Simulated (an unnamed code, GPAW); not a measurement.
# CdF2 (model structure) sheet: optical absorption, part 2 of 2

Aim: how much light one layer of CdF2 (model structure) absorbs, and at which energies. The cell was made here by substitution or stacking, whether or not such a phase is known. The cell is first relaxed with the unnamed code.

GPAW 26.7.0; DFT, PBE, plane-wave PAW (GPAW data sets), scalar-relativistic, RPA, optical limit.

So far: The structure; Relaxation.

## (3) Ground state

First the ground state: is it a metal or has it a gap?

This step: DFT, PBE, plane-wave PAW (GPAW data sets), scalar-relativistic, ground state (GPAW 26.7.0).

The cell differs from the one that the last finished run ended in (c 28.211 → 18.875 Å).

File gs.py:

```python
from ase import Atoms
from ase.dft.bandgap import bandgap
from gpaw import GPAW, PW, FermiDirac

atoms = Atoms(['Cd', 'F', 'F'],
              cell=[[3.861886697500, 0.000000000000, 0.000000000000],
                    [0.000000000000, 3.861886697500, 0.000000000000],
                    [0.000000000000, 0.000000000000, 18.874857450000]],
              scaled_positions=[[1.000000000000, 1.000000000000, 0.500000000000],
                                [0.500000000000, 0.000000000000, 0.450388016400],
                                [0.000000000000, 0.500000000000, 0.549611983600]],
              pbc=[True, True, False])
atoms.calc = GPAW(mode=PW(400), xc='PBE', kpts={'size': (6, 6, 1), 'gamma': True},
                  occupations=FermiDirac(0.05), maxiter=150, txt='gs.txt')
print('energy (eV)', atoms.get_potential_energy())
print('Fermi level (eV)', atoms.calc.get_fermi_level())
print('valence electrons', atoms.calc.get_number_of_electrons())
print('gap (eV)', bandgap(atoms.calc, output=None)[0])
print('direct gap (eV)', bandgap(atoms.calc, direct=True, output=None)[0])
atoms.calc.write('gs.gpw')
```

On the command line:

```bash
$ OMP_NUM_THREADS=1 python gs.py
```

Numbers of over 12 decimals in the logs are rounded to 6 here.

The program printed:

```text
__  _  _
 | _ |_)|_||  |
 |__||  | ||/\| - 26.7.0

Versions:
  Python: 3.12.14
  ASE:    3.29.0
  Numpy:  2.5.5
  Scipy:  1.18.1
  Libxc:  7.0.0

Input parameters:
  mode=PW(ecut=400.0),
  kpts=MonkhorstPack(size=(6, 6, 1), gamma=True),
  maxiter=150,
  occupations=Occupations(name='fermi-dirac', width=0.05, fixmagmom=False),
  xc=XC(name='PBE')

Diagonalizing LCAO Hamiltonian
Converting LCAO to pw mode
   .--------.
  /|        |
 * |        |
 | |        |
 | |        |
 | |        |
 | |        |
 | |        |
 | |        |
 | |        |
 | |        |
 |F|        |
 | |        |
 Cd|        |
 | |        |
 | | F      |
 | |        |
 | |        |
 | |        |
 | |        |
 | |        |
 | |        |
 | |        |
 | .--------.
 |/        /
 *--------*

Atoms  # Å, Bohr magnetons
|   | symbol |        x |        y |         z |    initial magnetic moments |
| 0 |     Cd | 3.861887 | 3.861887 |  9.437429 | ( 0.0000,  0.0000,  0.0000) |
| 1 |      F | 1.930943 | 0.000000 |  8.501010 | ( 0.0000,  0.0000,  0.0000) |
| 2 |      F | 0.000000 | 1.930943 | 10.373848 | ( 0.0000,  0.0000,  0.0000) |

Unit cell  # Å
| periodic |        x |        y |         z |   lengths |    angles |
|      yes | 3.861887 | 0.000000 |  0.000000 |  3.861887 | 90.000000 |
|      yes | 0.000000 | 3.861887 |  0.000000 |  3.861887 | 90.000000 |
|       no | 0.000000 | 0.000000 | 18.874857 | 18.874857 | 90.000000 |

Number of symmetries: 8
Symmetry operations  # r_c * U_cc + t_c -> r_c
|   | kind |            matrix            |
| 0 |  E   |  1, 0, 0,  0, 1, 0,  0, 0, 1 |
| 1 |  σ   |  1, 0, 0,  0,-1, 0,  0, 0, 1 |
| 2 |  C2  |  0, 1, 0,  1, 0, 0,  0, 0,-1 |
| 3 |  S4  |  0, 1, 0, -1, 0, 0,  0, 0,-1 |
| 4 |  S4  |  0,-1, 0,  1, 0, 0,  0, 0,-1 |
| 5 |  C2  |  0,-1, 0, -1, 0, 0,  0, 0,-1 |
| 6 |  σ   | -1, 0, 0,  0, 1, 0,  0, 0, 1 |
| 7 |  C2  | -1, 0, 0,  0,-1, 0,  0, 0, 1 |

BZ-sampling:
  Number of BZ points: 36
  Number of IBZ points: 10

  Monkhorst-Pack size: [6, 6, 1]
  Monkhorst-Pack shift: [0.083333, 0.083333, 0.0]

K-points  # in reciprocal-cell coordinates
|   |                                coordinates |     weight |
| 0 | (  0.00000000,   0.00000000,   0.00000000) | 0.02777778 |
| 1 | (  0.16666667,   0.00000000,   0.00000000) | 0.11111111 |
| 2 | (  0.16666667,   0.16666667,   0.00000000) | 0.11111111 |
| 3 | (  0.33333333,   0.00000000,   0.00000000) | 0.11111111 |
| 4 | (  0.33333333,   0.16666667,   0.00000000) | 0.22222222 |
| 5 | (  0.33333333,   0.33333333,   0.00000000) | 0.11111111 |
| 6 | (  0.50000000,   0.00000000,   0.00000000) | 0.05555556 |
| 7 | (  0.50000000,   0.16666667,   0.00000000) | 0.11111111 |
| 8 | (  0.50000000,   0.33333333,   0.00000000) | 0.11111111 |
| 9 | (  0.50000000,   0.50000000,   0.00000000) | 0.02777778 |

Plane wave coefficients: 5156
Cutoff: 400.0 eV

Spin-components: 1 (collinear spins)
Bands:           17
Projectors:      16
Spin-degeneracy: 2
Datatype:        complex128

Parallelization:
  kpt:    1
  domain: 1
  band:   1

Density:
  Valence electrons: 26.0
  Components: 1
  Grid points: [18 18 90]
  Charge: 0.0  # |e|

Potential:
  Grid points: [18 18 90]

species:
  Cd:
    name:    Cadmium
    id:
    Z:       48.0
    valence: 12
    core:    36
    charge:  0.0  # [|e|]
    compensation charges:
      type: gauss
      rc: 0.38  # [Å]
      lmax: 2
    cutoffs:
      filter: 2.12  # [Å]
      core: 2.62  # [Å]
    projectors
    | kind |    occ | energy [eV] | rcut [Å] |
    |   5s |  2.000 |      -5.655 |    1.191 |
    |   5p |  0.000 |      -1.186 |    1.228 |
    |   4d | 10.000 |     -11.739 |    1.164 |
    |    s |        |      21.556 |    1.191 |
    |    p |        |      26.026 |    1.228 |
    |    d |        |      15.473 |    1.164 |

    Using partial waves for Cd as LCAO basis

  F:
    name:    Fluorine
    id:
    Z:       9.0
    valence: 7
    core:    2
    charge:  0.0  # [|e|]
    compensation charges:
      type: gauss
      rc: 0.20  # [Å]
      lmax: 2
    cutoffs:
      filter: 1.14  # [Å]
      core: 0.74  # [Å]
    projectors
    | kind |    occ | energy [eV] | rcut [Å] |
    |   2s |  2.000 |     -29.898 |    0.635 |
    |   2p |  5.000 |     -11.110 |    0.635 |
    |    s |        |      -2.687 |    0.635 |
    |    p |        |      16.102 |    0.635 |
    |    d |        |       0.000 |    0.635 |

    Using partial waves for F as LCAO basis

Reference energy: -157601.279907  # eV

eigensolver:
  PPCG
  Converge bands: occupied
  niter=2

density mixing:
  MSR1-Mixer
  Pratt-step length: 0.05
  Maximum mixing coefficient: 0.75
  Old densities: 10
  SVD Regularization: 0.005
  Good broyden scale: 1.0
  Trust region scale: 1.0
  Backstep threshold: 4.0
  History deletion threshold: 6.0
  Fourier metric: weight=20.0, sigma=0.015

occupation numbers:
  Fermi-Dirac:
    width: 0.0500  # eV

poisson solver:
  ecut: 3200.0  # eV

xc functional:
  name: PBE with 2 nearest neighbor stencil

convergence criteria:
- Maximum [total energy] change in last 3 cyles: 0.0005 eV / valence electron
- Maximum integral of absolute [dens]ity change: 0.0001 electrons / valence electron
- Maximum integral of absolute [eigenst]ate change: 4e-08 eV^2 / valence electron
maximum number of iterations: 150

SCF iterations
|iter     |      energy | eigst |  dens |
|iter:   1||   -9.936737 | -0.76 |       |
|iter:   2||   -9.488801 | -2.01 | -1.02 |
|iter:   3||   -8.133311 | -0.57 | -1.06 |
|iter:   4||   -8.084542 | -2.60 | -1.45 |
|iter:   5||   -8.072651 | -2.99 | -1.78 |
|iter:   6||   -8.072844c| -4.61 | -2.77 |
|iter:   7||   -8.072909c| -5.64 | -3.11 |
|iter:   8||   -8.072911c| -6.75 | -3.80 |
|iter:   9||   -8.072911c| -7.83c| -4.58c|

Converged in 9 steps
Energy contributions relative to reference atoms: (reference = -157601.279907)

Energy contributions:
  Kinetic:          17.954364
  Coulomb:         -13.876110
  Zero:              0.465275
  External:          0.000000
  Xc:              -12.616440
  Entropy:          -0.000000
  Spinorbit:         0.000000
  ----------------------------
  Free energy:      -8.072911
  Extrapolated:     -8.072911

dipole moment: (0.858693, 0.858693, -0.000041)  # |e|*Ang

Fermi level: -5.725
Eigenvalues  # (at kpt = [0.000, 0.000, 0.000])
| band index |      eig [eV] | occ [0-2] |
|          0 |       -27.016 |     2.000 |
|        ... |               |           |
|          5 |       -11.798 |     2.000 |
|          6 |       -11.465 |     2.000 |
|          7 |        -8.224 |     2.000 |
|          8 |        -8.224 |     2.000 |
|          9 |        -8.114 |     2.000 |
|         10 |        -7.264 |     2.000 |
|         11 |        -7.264 |     2.000 |
|         12 |        -7.142 |     2.000 |
|         13 |        -3.240 |     0.000 |
|         14 |        -0.038 |     0.000 |
|         15 |         1.190 |     0.000 |
|         16 |         1.817 |     0.000 |

Gap: 3.766 eV
Transition (v -> c):
  (s=0, k=2, n=12, [0.17, 0.17, 0.00]) -> (s=0, k=0, n=13, [0.00, 0.00, 0.00])
Direct/indirect transitions are different
Direct gap: 3.903 eV
Transition at: (s=0, k=0, n=12, [0.00, 0.00, 0.00])
vacuum-level: 1.447  # V

--- standard output ---
energy (eV) -8.072911
Fermi level (eV) -5.724885
valence electrons 26.0
gap (eV) 3.766208
direct gap (eV) 3.902758
```

This step gave:

* energy: -8.073 eV
* Fermi energy: -5.725 eV
* gap on the k-mesh: 3.766 eV
* direct gap on the mesh: 3.903 eV
* electrons: 26

There is a gap, 3.77 eV on this mesh (points off the mesh can give less), so no carriers' term is needed.

## (4) Bands for the response

The response needs many more empty bands than the density does.

This step: DFT, PBE, plane-wave PAW (GPAW data sets), scalar-relativistic, bands at fixed density (GPAW 26.7.0).

File nscf.py:

```python
from ase.dft.bandgap import bandgap
from gpaw import GPAW, FermiDirac

calc = GPAW('gs.gpw').fixed_density(kpts={'size': (16, 16, 1), 'gamma': True}, nbands=62, convergence={'bands': 56},
                                    occupations=FermiDirac(0.001), txt='nscf.txt')
print('gap (eV)', bandgap(calc, output=None)[0])
print('direct gap (eV)', bandgap(calc, direct=True, output=None)[0])
print('top band over the Fermi level (eV)', min(calc.get_eigenvalues(kpt=k)[55] for k in range(len(calc.get_ibz_k_points()))) - calc.get_fermi_level())
calc.write('full.gpw', mode='all')
```

On the command line:

```bash
$ OMP_NUM_THREADS=1 python nscf.py
```

The program printed:

```text
Diagonalizing LCAO Hamiltonian
Converting LCAO to pw mode
convergence criteria:
- Maximum integral of absolute [eigenst]ate change: 4e-08 eV^2 / valence electron
maximum number of iterations: 150

SCF iterations
|iter     |      energy | eigst |  dens |
|iter:   1||             | +3.51 |       |
|iter:   2||             | +2.11 |       |
|iter:   3||             | +1.04 |       |
|iter:   4||             | -0.30 |       |
|iter:   5||             | -1.43 |       |
|iter:   6||             | -2.41 |       |
|iter:   7||             | -3.21 |       |
|iter:   8||             | -4.04 |       |
|iter:   9||             | -4.73 |       |
|iter:  10||             | -5.52 |       |
|iter:  11||             | -6.15 |       |
|iter:  12||             | -6.83 |       |
|iter:  13||             | -7.31 |       |
|iter:  14||             | -7.73c|       |
SCF steps: 14
  __  _  _
 | _ |_)|_||  |
 |__||  | ||/\| - 26.7.0

Versions:
  Python: 3.12.14
  ASE:    3.29.0
  Numpy:  2.5.5
  Scipy:  1.18.1
  Libxc:  7.0.0

Input parameters:
  mode=PW(ecut=400.0),
  convergence={'bands': 56},
  gpts=array([18, 18, 90]),
  kpts=MonkhorstPack(size=(16, 16, 1), gamma=True),
  maxiter=150,
  nbands=62,
  occupations=Occupations(name='fermi-dirac', width=0.001, fixmagmom=False),
  parallel={},
  xc=XC(name='PBE')

--- standard output ---
gap (eV) 3.767275
direct gap (eV) 3.902758
top band over the Fermi level (eV) 21.199890
```

Numbers from this step:

- gap on the k-mesh: 3.767 eV

## (5) Dielectric function, RPA

Local fields let the induced charge screen the field inside the cell, which as a rule lowers ε, most along directions where the density is uneven.

This step: DFT, PBE, plane-wave PAW (GPAW data sets), scalar-relativistic, RPA, optical limit (GPAW 26.7.0).

File df.py:

```python
from gpaw.response.df import DielectricFunction

df = DielectricFunction('full.gpw', frequencies={'type': 'nonlinear', 'domega0': 0.03, 'omega2': 8},
                        ecut=50,
                        eta=0.2,
                        nbands=56,
                        truncation='2D',
                        txt='df.txt')
for direction in ['x', 'z']:
    df.get_polarizability(xc='RPA', direction=direction, filename=f'df_{direction}.csv')
```

On the command line:

```bash
$ OMP_NUM_THREADS=1 python df.py
```

The program printed:

```text
Using integrator: PointIntegrator
NonLinearFrequencyDescriptor(from 0.000 to 44.519 eV, 450 points)
Nonperiodic BCs:  [False False  True]
Using integrator: PointIntegrator
NonLinearFrequencyDescriptor(from 0.000 to 44.519 eV, 450 points)
Nonperiodic BCs:  [False False  True]

Calculating chi0 body with:
    Ground state adapter containing:
    Number of spins: 1
    Number of kpoints: 256
    Number of irreducible kpoints: 45
    Number of completely occupied states: 13
    Number of partially occupied states: 13

    Linear response parametrization:
    q_c: [0.0, 0.0, 0.0]
    Number of frequency points: 450
    Planewave cutoff: 50.0
    Number of bands: 56
    Number of planewaves: 201
    Broadening (eta): 0.2

Integrating chi0 body.

Symmetries of q_c:
    Direct symmetries (Uq -> q): 8
    Indirect symmetries (TUq -> q): 8
In total 16 allowed symmetries.

45 groups of equivalent kpoints. 82.421875% reduction.

Integral kind: spectral function

Calculating chi0 optical extensions with:
    Ground state adapter containing:
    Number of spins: 1
    Number of kpoints: 256
    Number of irreducible kpoints: 45
    Number of completely occupied states: 13
    Number of partially occupied states: 13

    Linear response parametrization:
    Number of frequency points: 450
    Planewave cutoff: 50.0
    Number of bands: 56
    Number of planewaves: 201
    Broadening (eta): 0.2
Integrating chi0 head and wings.

Symmetries of q_c:
    Direct symmetries (Uq -> q): 8
    Indirect symmetries (TUq -> q): 8
In total 16 allowed symmetries.

45 groups of equivalent kpoints. 82.421875% reduction.

Integral kind: spectral function wings
```

This step gave:

| Quantity | Value |
| --- | --- |
| static polarisability along x | 0.3734 Å |
| strongest absorbance peak | 13.83 eV |
| peak absorbance | 3.164 % |

Some rows of df_x.csv (energy; Re and Im without local fields; Re and Im with them):

```text
0.000000, 0.386798, 0.000000, 0.373409, 0.000000
0.555532, 0.389243, 0.001790, 0.375791, 0.001745
1.143969, 0.397549, 0.003971, 0.383887, 0.003872
1.768324, 0.414403, 0.007128, 0.400322, 0.006952
2.431988, 0.446146, 0.012901, 0.431292, 0.012589
3.138794, 0.512254, 0.028834, 0.495811, 0.028131
3.893091, 0.694685, 0.179887, 0.673989, 0.174579
4.699832, 0.421989, 0.387470, 0.408338, 0.380892
5.564682, 0.316473, 0.372090, 0.308434, 0.367447
6.494155, 0.263438, 0.366349, 0.258757, 0.369982
7.495775, 0.176394, 0.272382, 0.134525, 0.295393
8.578281, 0.278694, 0.311267, 0.209789, 0.275084
9.751884, 0.196983, 0.461959, 0.201332, 0.385489
11.028587, 0.020742, 0.378825, 0.045025, 0.362332
12.422601, 0.046038, 0.341538, 0.033015, 0.314646
13.950874, -0.084101, 0.397769, -0.062498, 0.362745
15.633783, -0.105318, 0.278471, -0.071699, 0.246904
17.496047, -0.089040, 0.212791, -0.061240, 0.203267
19.567954, -0.113692, 0.163041, -0.092125, 0.168622
```

The absorbance of the free sheet, E ∥ x has structure finer than the step of the table below, so its rows give means over 1 eV, whole bins alone (the curve runs from 0 to 19.9 eV). Peaks (eV: height): 6.7: 1.68, 13.9: 3.16.

Values under the direct gap are tails of Lorentzian lines. Table of absorbance of the free sheet, E ∥ x by photon energy; means over each step:

```csv
photon energy (eV),"absorbance of the free sheet, E ∥ x (%)"
1,0.00236
2,0.0116
3,0.0521
4,0.639
5,1.18
6,1.36
7,1.56
8,1.30
9,1.67
10,2.39
11,2.43
12,2.37
13,2.57
14,2.93
15,2.35
16,2.32
17,2.21
18,2.33
19,2.18
```

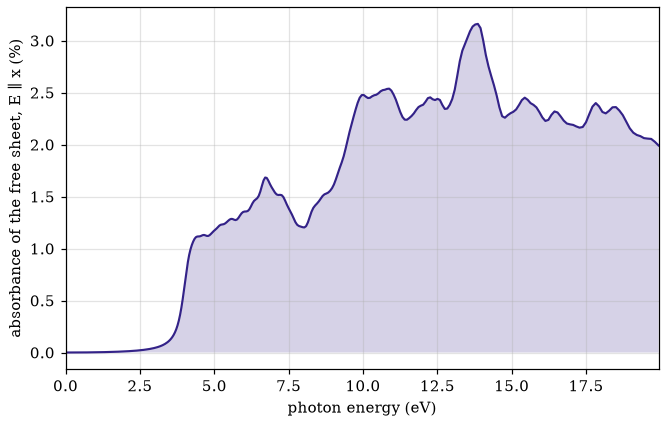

Absorbance of the free sheet, E ∥ x, plotted against photon energy.

The Im polarisability per area has structure finer than the step of the table below, so its rows give means over 2 eV, whole bins alone (the curve runs from 0 to 19.9 eV). Peaks (eV: height): E ∥ x 4.4: 0.402, 10.0: 0.401, 13.8: 0.372; E ∥ z 6.4: 0.0663, 18.4: 0.243.

Values under the direct gap are tails of Lorentzian lines. Table of Im polarisability per area by photon energy; means over each step:

```csv
photon energy (eV),E ∥ x (Å),E ∥ z (Å)
2,0.00993,0.00125
4,0.225,0.0205
6,0.369,0.0526
8,0.281,0.0293
10,0.365,0.0471
12,0.318,0.104
14,0.317,0.124
16,0.233,0.203
18,0.204,0.231
```

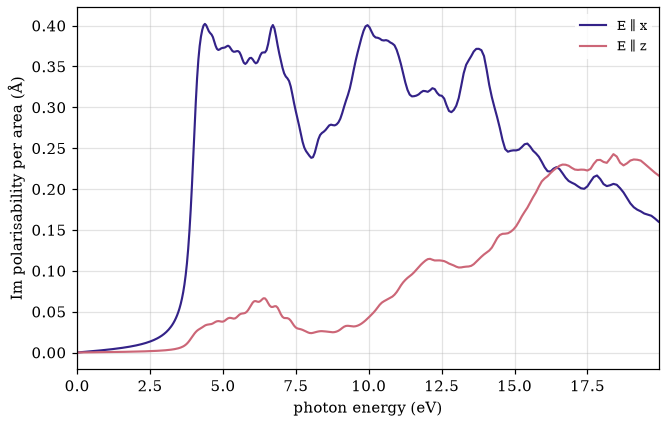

Im polarisability per area against photon energy.

Table of Re polarisability per area by photon energy:

```csv
photon energy (eV),E ∥ x (Å),E ∥ z (Å)
0,0.373,0.143
2,0.409,0.147
4,0.680,0.175
6,0.282,0.159
8,0.179,0.140
10,0.151,0.187
12,0.0493,0.179
14,-0.0720,0.185
16,-0.0773,0.169
18,-0.0811,0.0864
```

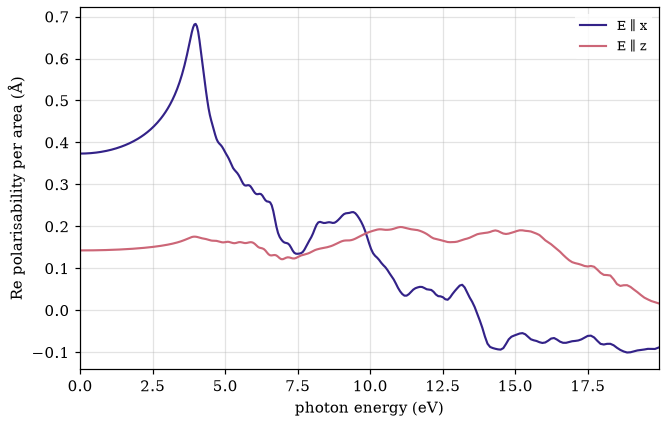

Re polarisability per area against photon energy.

## (6) Summary of results

| Quantity | Value |
| --- | --- |
| static polarisability along x | 0.373 Å |
| strongest absorbance peak | 13.8 eV |
| peak absorbance | 3.16 % |

At this level (PBE, RPA) the CdF2 sheet has a static in-plane polarisability of 0.37 Å and absorbs 0.0 % of green light at normal incidence. In the base run the highest peak of the absorbance is 3.2 % of normally incident light, at 13.83 eV (E ∥ x, up to 20 eV). On the mesh the gap is 3.77 eV and the least direct gap 3.90 eV, so on this mesh the band edges lie at different points. Excitons and phonon-assisted transitions are missing; PBE gaps are as a rule too small, which pulls the onset down and the polarisability up. The sum runs over mesh points, so small or evenly spaced maxima can still be ripples of the mesh. GPAW gives the polarisability directly, with the Coulomb interaction cut off across the sheet. In this version of GPAW the matrix elements of the optical limit are incomplete, which can lower ε − 1 by up to a tenth where first-row anions or d states rule, and shift it by more in d metals.

[Machine, clock and banner lines and Python warnings are left out of the logs.]

[Logs are printed without paths, hosts, clocks, repeated set-up lines and the standing remarks that a program may print on its own settings, such as how far it seeks lower states.]

[Hosts, paths, dates, database ids (printed as entryN), source tags and the programs' standing remarks are cut or masked in the printed files.]
